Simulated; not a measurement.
**C4H10OSi: single points with varied inputs**

How do the results and run time of C4H10OSi respond when the settings are drawn wide?

Method: the settings change from run to run; program: unnamed code, Gaussian basis.

### Step 1. The relaxed structure

An earlier PBE0-D4 in a triple-zeta def2 set relaxation fixed the geometry.

16 atoms, charge 0, spin multiplicity 1.

Atoms are counted from 1 here; the program's logs count them from 0.

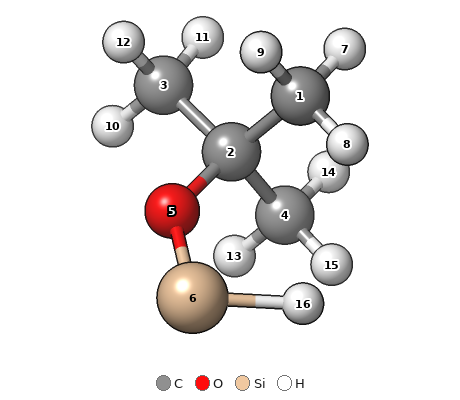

The geometry (carbon grey, oxygen red, silicon light orange, hydrogen white); atoms are numbered from 1 in the order of the file.

### Step 2. PBE0-DH/aug-cc-pVDZ

Set apart from the defaults: density fitting with def2-universal-jkfit.

Contents of in.yaml:

```yaml
crystal:
  periodic: [false, false, false]
  atoms:
    - {symbol: C, position_ang: [-0.129589, -0.979832, 1.018673]}
    - {symbol: C, position_ang: [0.183512, 0.109252, 0.006356]}
    - {symbol: C, position_ang: [1.669865, 0.156607, -0.297276]}
    - {symbol: C, position_ang: [-0.625203, -0.077697, -1.266421]}
    - {symbol: O, position_ang: [-0.137596, 1.391594, 0.582212]}
    - {symbol: Si, position_ang: [-1.504932, 2.085928, 1.152760]}
    - {symbol: H, position_ang: [0.133688, -1.960646, 0.617061]}
    - {symbol: H, position_ang: [-1.194972, -0.984596, 1.259265]}
    - {symbol: H, position_ang: [0.440454, -0.819852, 1.936487]}
    - {symbol: H, position_ang: [1.888599, 0.966635, -0.995573]}
    - {symbol: H, position_ang: [2.002043, -0.784689, -0.740833]}
    - {symbol: H, position_ang: [2.238549, 0.329630, 0.618296]}
    - {symbol: H, position_ang: [-0.407917, 0.724408, -1.975179]}
    - {symbol: H, position_ang: [-0.377386, -1.030502, -1.739023]}
    - {symbol: H, position_ang: [-1.694694, -0.074913, -1.044746]}
    - {symbol: H, position_ang: [-2.507224, 0.926074, 0.912341]}
basis:
  gaussian: {orbitals: aug-cc-pVDZ, fitting: {mean_field: def2-universal-jkfit}}
hamiltonian: {xc: {name: PBE0-DH}}
```

On the command line:

```sh
> dft run in.yaml --threads 4 --pin off --events-out ev --progress --plain --max-ram 11315MiB
```

The log of the run:

```text
Functional definition: PBE0-DH
  name "PBE0-DH"
  cite "Brémond & Adamo, J. Chem. Phys. 135, 024106 (2011) doi:10.1063/1.3604569"
  cite "Perdew, Burke & Ernzerhof, Phys. Rev. Lett. 77, 3865 (1996) doi:10.1103/PhysRevLett.77.3865"
  parameter a = 1/2
  parameter c = 1/8
  exchange = (1 - a)*pbe_x + a*exact_x
  correlation = (1 - c)*pbe_c + c*(mp2_os + mp2_ss)
685 factors; integrals over basis functions are off by at most 3.6e-1 eV
mean field evaluation 1: about -14210.2635 eV, gradient 6.7e1 eV
mean field evaluation 2: about -14210.2616 eV, gradient 6.7e1 eV
mean field evaluation 4: about -14220.2068 eV, gradient 1.7e1 eV
mean field evaluation 8: about -14220.7808 eV, gradient 5.4e-2 eV
mean field evaluation 16: about -14220.7815 eV, gradient 1.5e-5 eV
mean field -14220.78152587 eV, -522.6040818837 hartree, gradient 5.1e-6 eV, S^2 0.000000; 0 other end points of the search recorded, 0 dependent functions left out
10 core orbitals not correlated: weight in the atoms' cores, before any rotation towards them, 1.000 or more for the frozen orbitals, at most 0.000 for the correlated occupied ones
reference -14220.78157343 eV, -522.6040836318 hartree; 18, 18 occupied and 204, 204 virtual orbitals, 685 factors
second order -30.20121134 eV of doubles, -0.00000000 eV of singles
Total energy: -14224.55672485 eV, -522.7428178875 hartree
```

Run time: 4.7 s. Hardware: 4 threads of Arm Neoverse V2, shared host; peak memory 0.43 GiB.

### Step 3. B3LYP/def2-TZVPD

Set apart from the defaults: atoms shaken by 0.08 Å.

Contents of in.yaml:

```yaml
crystal:
  periodic: [false, false, false]
  atoms:
    - {symbol: C, position_ang: [0.020749, -1.064584, 1.071968]}
    - {symbol: C, position_ang: [0.109560, 0.120752, -0.008930]}
    - {symbol: C, position_ang: [1.760552, 0.137949, -0.271901]}
    - {symbol: C, position_ang: [-0.602634, -0.142662, -1.049784]}
    - {symbol: O, position_ang: [-0.098167, 1.395313, 0.578589]}
    - {symbol: Si, position_ang: [-1.558938, 2.107324, 1.185274]}
    - {symbol: H, position_ang: [0.139772, -2.063323, 0.554755]}
    - {symbol: H, position_ang: [-1.274444, -1.124343, 1.434698]}
    - {symbol: H, position_ang: [0.539800, -0.837871, 1.973730]}
    - {symbol: H, position_ang: [1.914412, 0.872111, -0.963126]}
    - {symbol: H, position_ang: [2.041492, -0.729259, -0.797176]}
    - {symbol: H, position_ang: [2.177405, 0.352804, 0.548333]}
    - {symbol: H, position_ang: [-0.264271, 0.752932, -2.027182]}
    - {symbol: H, position_ang: [-0.404794, -0.939168, -1.737012]}
    - {symbol: H, position_ang: [-1.830588, 0.074293, -1.086639]}
    - {symbol: H, position_ang: [-2.639567, 0.894169, 0.881037]}
basis:
  gaussian: {orbitals: def2-TZVPD}
hamiltonian: {xc: {name: B3LYP}}
```

Same command.

The log of the run (excerpt; [...] marks lines left out):

```text
Functional definition: B3LYP
  name "B3LYP"
  cite "Stephens, Devlin, Chabalowski & Frisch, J. Phys. Chem. 98, 11623 (1994) doi:10.1021/j100096a001"
  cite "Becke, Phys. Rev. A 38, 3098 (1988) doi:10.1103/PhysRevA.38.3098"
  cite "Lee, Yang & Parr, Phys. Rev. B 37, 785 (1988) doi:10.1103/PhysRevB.37.785"
  cite "Vosko, Wilk & Nusair, Can. J. Phys. 58, 1200 (1980) doi:10.1139/p80-159"
[...]
1679 factors; their error is unknown
[...]
mean field -14234.97643986 eV, -523.1257353514 hartree, gradient 5.5e-5 eV, S^2 0.000000; 0 other end points of the search recorded, 0 dependent functions left out
reference -14234.97676141 eV, -523.1257471681 hartree; 28, 28 occupied and 293, 293 virtual orbitals, 1679 factors
Total energy: -14234.97676141 eV, -523.1257471681 hartree
```

Run time: 5.5 s. Hardware: 4 threads of Arm Neoverse V2, shared host; peak memory 0.82 GiB.

### Step 4. PBE-QIDH/6-31G

Set apart from the defaults: charge +1, multiplicity 2, the search for lower states set to light.

Contents of in.yaml:

```yaml
crystal:
  periodic: [false, false, false]
  atoms:
    - {symbol: C, position_ang: [-0.129589, -0.979832, 1.018673]}
    - {symbol: C, position_ang: [0.183512, 0.109252, 0.006356]}
    - {symbol: C, position_ang: [1.669865, 0.156607, -0.297276]}
    - {symbol: C, position_ang: [-0.625203, -0.077697, -1.266421]}
    - {symbol: O, position_ang: [-0.137596, 1.391594, 0.582212]}
    - {symbol: Si, position_ang: [-1.504932, 2.085928, 1.152760]}
    - {symbol: H, position_ang: [0.133688, -1.960646, 0.617061]}
    - {symbol: H, position_ang: [-1.194972, -0.984596, 1.259265]}
    - {symbol: H, position_ang: [0.440454, -0.819852, 1.936487]}
    - {symbol: H, position_ang: [1.888599, 0.966635, -0.995573]}
    - {symbol: H, position_ang: [2.002043, -0.784689, -0.740833]}
    - {symbol: H, position_ang: [2.238549, 0.329630, 0.618296]}
    - {symbol: H, position_ang: [-0.407917, 0.724408, -1.975179]}
    - {symbol: H, position_ang: [-0.377386, -1.030502, -1.739023]}
    - {symbol: H, position_ang: [-1.694694, -0.074913, -1.044746]}
    - {symbol: H, position_ang: [-2.507224, 0.926074, 0.912341]}
basis:
  gaussian: {orbitals: 6-31G}
total_charge: 1
magnetization: {spin_polarized: true, initial_magnetization: 1}
hamiltonian: {xc: {name: PBE-QIDH}}
scf: {lower_state_search: light}
output: {forces: true}
```

The command is unchanged.

The log of the run (excerpt; [...] marks lines left out):

```text
Functional definition: PBE-QIDH
  name "PBE-QIDH"
  cite "Brémond, Sancho-García, Pérez-Jiménez & Adamo, J. Chem. Phys. 141, 031101 (2014) doi:10.1063/1.4890314"
  cite "Perdew, Burke & Ernzerhof, Phys. Rev. Lett. 77, 3865 (1996) doi:10.1103/PhysRevLett.77.3865"
[...]
1043 factors; integrals over basis functions are off by at most 1.9e-4 eV
[...]
mean field -14199.02383047 eV, -521.8045013257 hartree, gradient 6.8e-6 eV, S^2 0.767319; 1 other end points of the search recorded, 0 dependent functions left out
10 core orbitals not correlated: weight in the atoms' cores, before any rotation towards them, 1.000 or more for the frozen orbitals, at most 0.000 for the correlated occupied ones
reference -14199.02384074 eV, -521.8045017032 hartree; 18, 17 occupied and 50, 51 virtual orbitals, 1043 factors
second order -16.79314974 eV of doubles, -0.00000000 eV of singles
[...]
Atom 6 at     0.133688    -1.960646     0.617061 Å, force    -0.024839     0.136872    -0.002732 eV/Å
Atom 7 at    -1.194972    -0.984596     1.259265 Å, force    -0.071497    -0.148989     0.025877 eV/Å
Atom 8 at     0.440454    -0.819852     1.936487 Å, force    -0.014000    -0.058755    -0.017006 eV/Å
Atom 9 at     1.888599     0.966635    -0.995573 Å, force     0.000944    -0.056539     0.017549 eV/Å
Atom 10 at     2.002043    -0.784689    -0.740833 Å, force    -0.087431     0.049795     0.038554 eV/Å
Atom 11 at     2.238549     0.329630     0.618296 Å, force    -0.013481    -0.030231    -0.049115 eV/Å
Atom 12 at    -0.407917     0.724408    -1.975179 Å, force    -0.015121    -0.056662    -0.022251 eV/Å
Atom 13 at    -0.377386    -1.030502    -1.739023 Å, force    -0.002432     0.096087     0.100604 eV/Å
Atom 14 at    -1.694694    -0.074913    -1.044746 Å, force    -0.096335    -0.103656    -0.089359 eV/Å
Atom 15 at    -2.507224     0.926074     0.912341 Å, force    -0.481820     0.565075     0.327513 eV/Å
Dipole moment:    -0.923542     0.638694     0.452375 e Å
```

It took 6.5 s on 4 threads of Arm Neoverse V2, shared host; peak memory 0.28 GiB.

Largest force 2.801 eV/Å, ⟨S²⟩ 0.767.

### Step 5. RPBE/ANO-RCC-VTZP

Options: density fitting with def2-universal-jkfit, the search for lower states set to light.

Changes to in.yaml since step 4:

```diff
@@ -20,6 +20,4 @@
 basis:
-  gaussian: {orbitals: 6-31G}
-total_charge: 1
-magnetization: {spin_polarized: true, initial_magnetization: 1}
-hamiltonian: {xc: {name: PBE-QIDH}}
+  gaussian: {orbitals: ANO-RCC-VTZP, fitting: {mean_field: def2-universal-jkfit}}
+hamiltonian: {xc: {name: RPBE}}
 scf: {lower_state_search: light}
```

The command is unchanged.

The log of the run (excerpt; [...] marks lines left out):

```text
Functional definition: RPBE
  name "RPBE"
  cite "Hammer, Hansen & Nørskov, Phys. Rev. B 59, 7413 (1999) doi:10.1103/PhysRevB.59.7413"
  cite "Perdew, Burke & Ernzerhof, Phys. Rev. Lett. 77, 3865 (1996) doi:10.1103/PhysRevLett.77.3865"
[...]
685 factors; integrals over basis functions are off by at most 5.6e-1 eV
[...]
mean field -14257.67038390 eV, -523.9597224123 hartree, gradient 5.7e-5 eV, S^2 0.000000; 0 other end points of the search recorded, 0 dependent functions left out
[...]
reference -14257.67045302 eV, -523.9597249524 hartree; 28, 28 occupied and 296, 296 virtual orbitals, 685 factors
Total energy: -14257.67045302 eV, -523.9597249524 hartree
Relativity: scalar
Atom 0 at    -0.129589    -0.979832     1.018673 Å, force    -0.070885    -0.258803     0.224516 eV/Å
Atom 1 at     0.183512     0.109252     0.006356 Å, force     0.092829    -0.329621    -0.150354 eV/Å
[...]
Atom 6 at     0.133688    -1.960646     0.617061 Å, force     0.048501    -0.227019    -0.056496 eV/Å
Atom 7 at    -1.194972    -0.984596     1.259265 Å, force    -0.201818    -0.040032     0.071195 eV/Å
Atom 8 at     0.440454    -0.819852     1.936487 Å, force     0.113109     0.001846     0.211626 eV/Å
Atom 9 at     1.888599     0.966635    -0.995573 Å, force     0.086616     0.166182    -0.153921 eV/Å
Atom 10 at     2.002043    -0.784689    -0.740833 Å, force     0.107907    -0.188459    -0.097838 eV/Å
Atom 11 at     2.238549     0.329630     0.618296 Å, force     0.159005     0.034446     0.179811 eV/Å
Atom 12 at    -0.407917     0.724408    -1.975179 Å, force     0.028234     0.156388    -0.179808 eV/Å
Atom 13 at    -0.377386    -1.030502    -1.739023 Å, force     0.032751    -0.198381    -0.129062 eV/Å
Atom 14 at    -1.694694    -0.074913    -1.044746 Å, force    -0.217278    -0.011711    -0.000852 eV/Å
Atom 15 at    -2.507224     0.926074     0.912341 Å, force    -0.190407    -0.119486    -0.005883 eV/Å
Dipole moment:     0.109850    -0.377930    -0.173010 e Å
```

Run time: 7 s. Hardware: 4 threads of Arm Neoverse V2, shared host; peak memory 0.73 GiB.

Largest force 1.109 eV/Å, dipole 2.06 D.

(Part 1 of 2 ends here.)
